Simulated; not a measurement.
# Bands by layer and vacuum level of trilayer HgI2, part 2 of 4

Aim: the bands that angle-resolved photoemission would see on trilayer HgI2, and the vacuum level.

DFT, PBEsol, plane-wave PAW, default files, scalar-relativistic (the session's first sound run).

So far, gap on the k-mesh (eV): step 3 (relaxation) 1.23.

## 4. Bands by layer

The main run: bands along the zone's path, each state's share in the top and middle regions, the DOS and the planar potential.

input.yaml

```yaml
crystal:
  lattice:
    - [4.2185603661, 0.1072855938, 0.0]
    - [1.8699250697, 3.7830070044, 0.0]
    - [0.0, 0.0, 32.6476551]
  atoms:
    - { symbol: I, position: [0.3720582147, 0.3720582147, 0.7535880686] }
    - { symbol: Hg, position: [0.6542881918, 0.6542881918, 0.699094994] }
    - { symbol: I, position: [0.9350566944, 0.9350566944, 0.6443255797] }
    - { symbol: I, position: [0.631375744, 0.631375744, 0.5547403914] }
    - { symbol: Hg, position: [0.3511091209, 0.3511091209, 0.4999850038] }
    - { symbol: I, position: [0.0693193124, 0.0693193124, 0.4455415264] }
    - { symbol: I, position: [0.374038074, 0.374038074, 0.3556837091] }
    - { symbol: Hg, position: [0.6534943064, 0.6534943064, 0.3007824751] }
    - { symbol: I, position: [0.9353603414, 0.9353603414, 0.2463223129] }
kpoints:
  mp_grid: { grid: [8, 8, 1] }
scf:
  occupations: { method: fermi_dirac, width: 0.02 }
  n_extra_bands: 17
hamiltonian:
  xc: pbesol
  pseudopotentials: { kind: paw }
output:
  forces: true
  write_potential: true
  volumetric_format: []
  dos:
    projected: true
    de: 0.05
    e_range: [-30, 12]
    method: { smearing: { sigma: 0.12, scheme: gaussian } }
  eigenstates:
    kpoints:
      - [0.5, 0.0, 0.0]
      - [0.45833333, 0.0, 0.0]
      - [0.41666667, 0.0, 0.0]
      - [0.375, 0.0, 0.0]
      - [0.33333333, 0.0, 0.0]
      - [0.29166667, 0.0, 0.0]
      # [... 40 more points ...]
      - [0.04545455, -0.04545455, 0.0]
      - [0.02272727, -0.02272727, 0.0]
    e_range: [-8.0, 6.0]
    unfold:
      supercell_matrix: [[1, 0, 0], [0, 1, 0], [0, 0, 1]]
      layers:
        axis: 3
        edges: [0.123802, 0.328212, 0.418077, 0.581833, 0.67171, 0.876108]
```

Run with:

```bash
> dft run input.yaml --threads 4 --pin off --max-ram 14336MiB --backend cpu --events-out ev --progress --plain --runs-dir out
```

Numbers of over 12 decimals in the logs are rounded to 6 here.

Log:

```text
[...]
Crystal: 9 atoms, lattice volume = 514.469 Å³
Basis set: ecut = 420 eV, 9995 PW (Γ), exchange–correlation on 60×60×450 points (8 copies of the dense FFT grid, shifted against one another)
Bands: 98, of which v1, the nominal top of the filled ones, is band 81 counted from 1 (80 counted from 0)
Symmetry: 2 space group operations
[...]
k-points: 21 of 64 (time reversal used)
[...]
SCF iter   1: F=—  HF=-85599.943576 eV  |F-HF|=—  |Δ(HF+E_count)|=         —  Δρ=1.88e-3  dr2=2.03e-2  ethr=1.77e-3  ⟨swp⟩=10.4  Hψ=9764  notcnv=0  defer=86
[...]
SCF iter   8: F=-85599.940868 eV  HF=-85599.940868 eV  |F-HF|=9.86e-8  |Δ(HF+E_count)|=   1.79e-7  Δρ=3.42e-6  dr2=8.91e-8  ethr=6.17e-11  ⟨swp⟩=19.8  Hψ=17882  notcnv=0
SCF 1 converged in 8 iterations: F = -85599.940868 eV  dr2 = 8.91e-8
[...]
NSCF: frozen V_eff on 48 k-points
SCF converged after 8 iterations
Free energy (F): -85599.940868 eV
[...]
Internal energy: -85599.940868 eV  (E = F + TS)
E sigma→0 (E₀):  -85599.940868 eV
Fermi energy:    2.792251 eV
[...]
--- Forces (eV/Å), atoms counted from 1 ---
  atom   1  I     -0.00819800    -0.00523819     0.07364638
  atom   2  Hg     0.00977498     0.00624581     0.04827413
  atom   3  I      0.00344138     0.00219890     0.03313587
  atom   4  I     -0.00382837    -0.00244617    -0.00544995
  atom   5  Hg     0.00411877     0.00263173    -0.00342469
  atom   6  I     -0.00670300    -0.00428294     0.00389706
  atom   7  I      0.00810256     0.00517720    -0.02230932
  atom   8  Hg    -0.01307984    -0.00835748    -0.05241557
  atom   9  I      0.00637479     0.00407323    -0.07532690
  max |Σ_I F_I| component: 2.70e-5 eV/Å
--- Band table (eV; the first three rows and the last of 21) ---
  k-point 0: bands = [... 77 lower, 1.9000, 1.9221, 2.0643, 2.1750, 3.8902, 4.3989, 4.9819, 6.0222, ... 13 higher]
  k-point 1: bands = [... 77 lower, 1.7139, 1.8204, 1.9651, 2.1244, 4.2414, 4.5582, 4.8973, 6.4863, ... 13 higher]
  k-point 2: bands = [... 77 lower, 1.6051, 1.7222, 1.8358, 1.9973, 4.2494, 4.4393, 4.6583, 6.5486, ... 13 higher]
  k-point 20: bands = [... 77 lower, 1.5526, 1.5584, 1.7976, 1.8022, 3.4030, 3.6881, 3.8355, 6.5487, ... 13 higher]
```

Run time: 1.8 min. Hardware: 4 threads of Arm Neoverse V2, shared host; peak memory 2.5 GiB.

Numbers from this step:

| Item | Value |
| --- | --- |
| free energy | -85599.9409 eV |
| Fermi energy | 2.792 eV |
| zero of energy | valence-band maximum |
| share of occupied states in no projected shell | 0.0092 of the occupied states in the window |

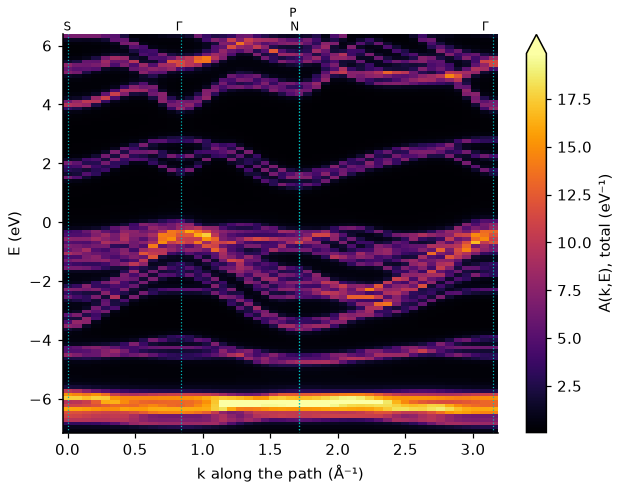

A(k,E), total over k along the path and E. Zero: valence-band maximum.

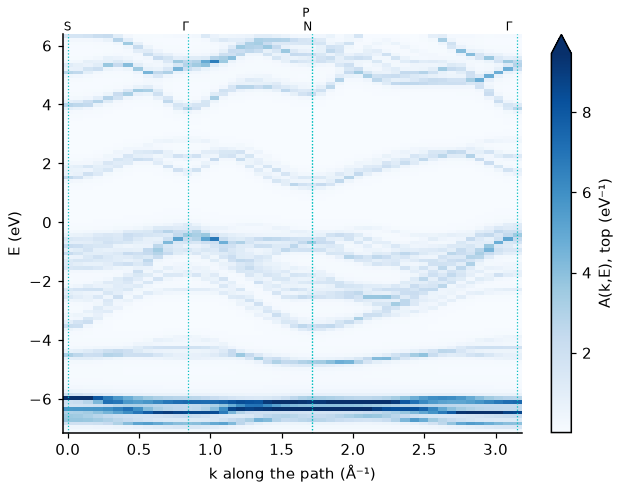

A(k,E), top over k along the path and E. Zero: valence-band maximum.

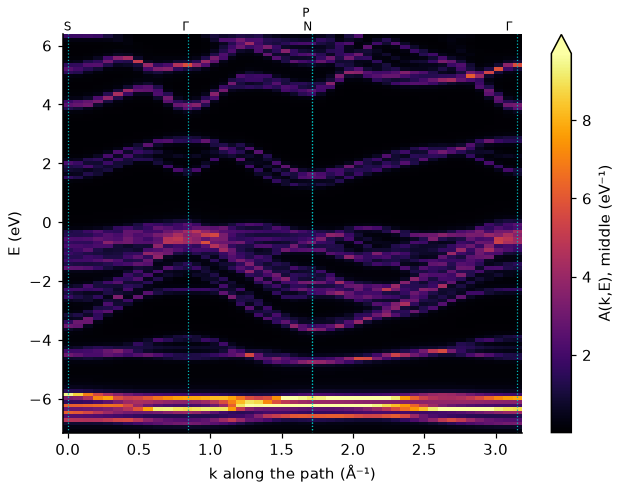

A(k,E), middle over k along the path and E. Zero: valence-band maximum.

Peaks of A(k,E) at the labelled points: for each region the eleven nearest the zero at most, each over 6 % of that point's highest, and the highest may be left out; weight and spread sum the levels within three half widths or 0.3 eV, so near peaks share levels. Peaks of the spectral function, the first 40 of 132 rows:

```tsv
point	weight on	E (eV)	A (1/eV)	weight near the peak	rms spread of levels (eV)
S	total	-1.52	7.283	3	0.117
S	total	-1.36	8.34	3	0.117
S	total	-1.24	8.342	5	0.201
S	total	-1.04	9.827	4	0.164
S	total	-1	9.778	4	0.164
S	total	-0.78	8.011	5	0.2
S	total	-0.62	8.791	4	0.151
S	total	-0.52	8.611	4	0.151
S	total	-0.38	7.3	3	0.105
S	total	1.54	6.654	2	0.149
S	total	1.84	6.982	2	0.096
S	top	-3.54	2.398	0.532	0.047
S	top	-3.46	1.786	0.592	0.108
S	top	-2.56	1.738	0.614	0.108
S	top	-2.34	2.499	0.67	0.116
S	top	-1.52	1.709	0.623	0.086
S	top	-1.36	2.626	0.623	0.086
S	top	-1.04	2.356	0.794	0.135
S	top	-0.78	2.772	1.129	0.199
S	top	-0.52	1.961	0.776	0.13
S	top	1.54	2.717	0.661	0.144
S	top	1.84	1.633	0.271	0.059
S	middle	-1.52	2.939	0.997	0.129
S	middle	-1.36	1.902	0.997	0.129
S	middle	-1.24	2.849	1.405	0.206
S	middle	-0.98	2.329	1.109	0.183
S	middle	-0.78	2.527	1.342	0.184
S	middle	-0.62	2.959	1.24	0.152
S	middle	-0.54	2.339	1.24	0.152
S	middle	-0.38	2.203	0.917	0.109
S	middle	1.54	1.685	0.562	0.148
S	middle	1.84	2.174	0.641	0.096
S	middle	2.02	2.194	0.641	0.096
Γ	total	-1.48	6.898	2	0.128
Γ	total	-0.98	8.175	3	0.111
Γ	total	-0.86	8.938	5	0.143
Γ	total	-0.62	14.69	7	0.164
Γ	total	-0.48	11.89	8	0.161
Γ	total	-0.4	13.37	8	0.17
Γ	total	-0.36	13.71	8	0.17
```

The DOS has structure finer than the step of the table below, so its rows give means over 2 eV, whole bins alone (the curve runs from -14.7 to 6.94 eV). Peaks (eV: height): total -12.0: 20.0, -6.1: 38.6, -4.5: 13.0, -1.1: 13.2; I 5p -4.5: 5.65, -2.4: 9.31, -1.1: 12.3, 2.0: 3.72; Hg 5d -6.1: 37.3; I 5s -12.0: 19.0; Hg 6s -4.5: 5.34, 2.0: 3.10.

* holds the states left over by the projection beside any projected weight of its own. The DOS by E, zero at the valence-band maximum; means over each step; values in states/eV/cell:

```tsv
E (eV)	total	I 5p	Hg 5d	I 5s	Hg 6s	Hg 6p*
-12	6.00	0.0552	0.163	5.57	0.192	0.00728
-10	0	0	0	0	0	0
-8	0.0244	0.00306	0.0204	7.8e-4	8.1e-5	1.1e-4
-6	15.0	0.802	13.9	0.183	0.0793	0.0275
-4	4.37	2.57	0.386	0.127	1.23	0.0521
-2	8.41	7.83	0.238	0.0385	0.0715	0.230
0	5.22	4.85	0.237	0.00938	0.0687	0.0583
2	3.00	1.49	0.0447	0.0507	1.23	0.181
4	2.53	0.0738	0.00140	0.00259	0.0247	2.43
```

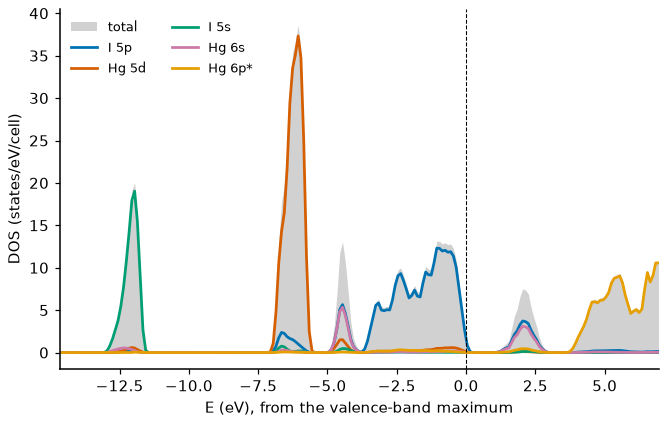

DOS, plotted against E.

This run's widths, added to any smearing of the DOS itself: Gaussian 0.45 eV, Lorentzian 0.05 eV plus 0.05 an eV of depth. The intensity by binding energy, zero at the valence-band maximum; values in % of the maximum within 13 eV:

```tsv
binding energy (eV)	21.2 eV	40.8 eV	100 eV	1486.7 eV	8047.8 eV
0	15.0	1.97	1.21	4.10	5.95
2	60.6	7.64	3.85	12.0	14.8
4	11.4	3.31	3.02	5.18	7.96
6	41.9	81.2	81.3	85.2	88.8
8	1.87	2.98	3.09	3.06	3.21
10	0.409	0.661	1.09	1.14	1.91
12	-	2.98	15.3	15.8	35.8
14	-	0.267	0.859	0.935	1.94
```

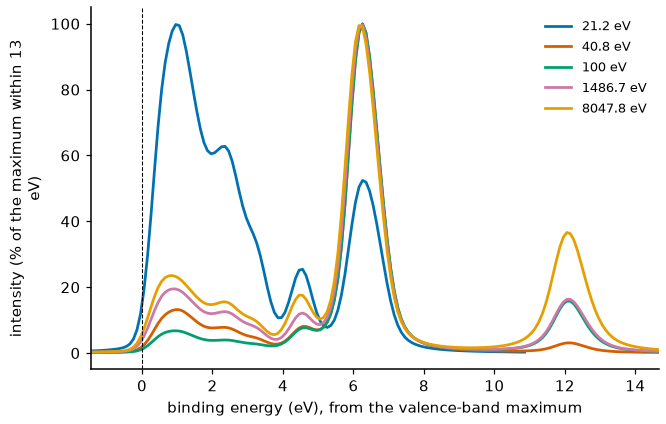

Intensity, plotted against binding energy.

Maxima picked by a test of local sharpness, so broad peaks and shoulders can be missing; peaks within 0.45 eV of a curve's cut are left out. Valence peaks, by row:

```tsv
photon energy (eV)	binding energy (eV)	height (% of the maximum within 13 eV)	main shell	its share (%)
21.2	6.283	52.59	Hg 5d	83.07
21.2	4.533	25.68	I 5p	87.28
21.2	2.333	62.89	I 5p	98.67
21.2	0.9827	100	I 5p	98.72
40.8	6.233	100	Hg 5d	99.1
40.8	4.583	8.142	Hg 5d	72.12
40.8	0.9827	13.24	I 5p	81.26
100	12.08	15.89	I 5s	92.27
100	6.233	100	Hg 5d	99.21
100	4.633	7.731	Hg 5d	77.36
100	0.9327	6.786	I 5p	61.98
1487	12.08	16.41	I 5s	91.44
1487	6.233	100	Hg 5d	97.87
1487	4.533	12.19	Hg 5d	47.76
1487	2.333	12.59	I 5p	87.98
1487	0.8827	19.51	I 5p	86.53
8048	12.08	36.74	I 5s	95.25
8048	6.183	100	Hg 5d	96.71
8048	4.483	17.74	Hg 5d	32.14
8048	2.333	15.59	I 5p	87.64
8048	0.8327	23.56	I 5p	87.35
```

From the valence-band maximum. Table of planar mean, electrostatic potential by z:

```tsv
z (Å)	planar mean, electrostatic potential (eV)
0.0	5.82
2.5	5.85
5.0	5.88
7.5	0.0400
10.0	-4.86
12.5	2.12
15.0	-1.16
17.5	-1.21
20.0	3.13
22.5	-4.51
25.0	-0.388
27.5	5.74
30.0	5.78
32.5	5.82
```

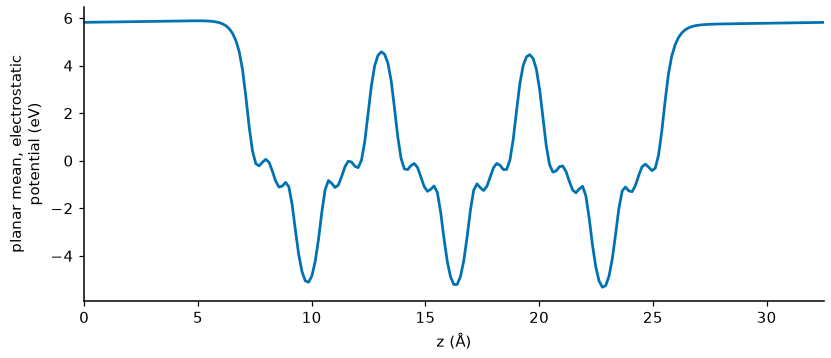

Planar mean, electrostatic potential, plotted against z.

Sums over each group's atoms; left-over states aren't shared out by site. Site centres, by row:

```tsv
group	element	shell	occupied states	centre of occupied part (eV)	centre up to the window's top (eV)
layer 1	I	5s	1.978	-11.74	-11.6
layer 1	I	5p	5.382	-2.082	-1.654
layer 2	Hg	6s	1.091	-5.317	-2.033
layer 2	Hg	5d	9.953	-6.172	-6.144
layer 3	I	5s	1.978	-11.79	-11.66
layer 3	I	5p	5.356	-2.215	-1.758
middle	Hg	6s	1.107	-5.145	-1.94
middle	Hg	5d	9.951	-6.079	-6.049
other layers	I	5s	7.915	-11.63	-11.5
other layers	I	5p	21.48	-2.037	-1.599
other layers	Hg	6s	1.095	-5.088	-1.839
other layers	Hg	5d	9.952	-5.967	-5.939
```

Broadened DOS, unweighted empty DOS against E, zero at the valence-band maximum; read off at these points:

```tsv
E (eV)	broadened DOS, unweighted empty DOS (states/eV/cell)
0.50	6.6e-4
1.00	0.136
1.50	1.93
2.00	5.98
2.14	6.19
2.50	3.60
3.00	0.345
3.50	0.0898
4.00	1.70
4.50	5.17
5.00	7.04
5.50	8.32
6.00	5.65
```

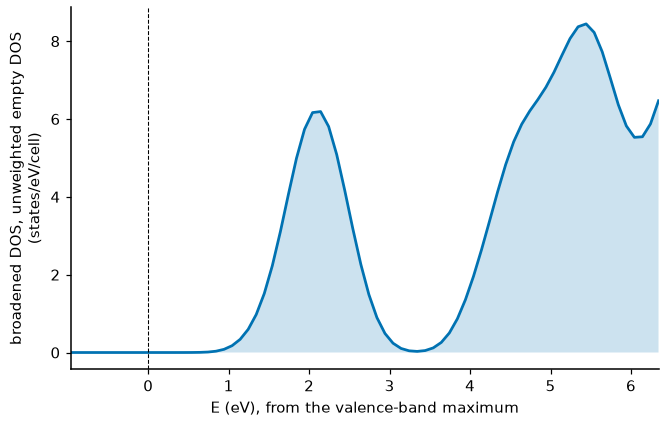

Broadened DOS, unweighted empty DOS, plotted against E.

The spectra weight each projected shell by its atomic cross section (Dirac–Hartree–Slater) and angular factor, for linear light with the analyser at 10° from the polarisation. Broadening, on top of any smearing of the DOS itself: a Gaussian of 0.45 eV and a Lorentzian of 0.05 eV plus 0.05 times the binding energy (full widths), Fermi edge at 300 K. Each atom is damped by exp[−depth/(λ cos θ)], θ = 75° from the normal, λ from the universal curve. Curves are cut 10 eV under the photon energy, above any shell that the free atom's threshold puts out of reach, or at the lower edge of the window: 10.9 eV at 21.2 eV, 14.7 eV at 40.8 eV, 14.7 eV at 100 eV, 14.7 eV at 1486.7 eV and 14.7 eV at 8047.8 eV. A star in tables and legends marks shells that hold the states left over by the projection (0.9 % of the filled ones), a stand-in for orbitals that the files don't project on. Dipole terms alone, which is rough above 3 keV; no background, satellites or final-state effects.

How the area divides among the shells (%):

```tsv
shell	21.2 eV	40.8 eV	100 eV	1486.7 eV	8047.8 eV
I 5s	0.0	1.8	13.6	11.7	22.4
I 5p	81.5	16.8	6.5	23.0	23.1
Hg 6s	0.2	0.0	0.3	1.0	2.8
Hg 5d	18.1	81.4	79.5	64.2	51.5
```

Regions along c: top from 21.9 to 28.6 Å, middle from 13.6 to 19.0 Å.

The largest force component on a free atom is 0.075 eV/Å. The relaxation held a dispersion term that this run leaves out, so the two needn't agree; the term doesn't enter the levels.

(Continued in part 3 of 4.)

[Logs are printed without paths, hosts, clocks, repeated set-up lines and the standing remarks that a program may print on its own settings, such as how far it seeks lower states.]

[Hosts, paths, dates, database ids (printed as entryN), source tags and the programs' standing remarks are cut or masked in the printed files.]

[Maps of the electrostatic potential energy from the program leave out the sawtooth potential of an applied field or a dipole correction, so their vacuum need not be flat; work functions include it.]
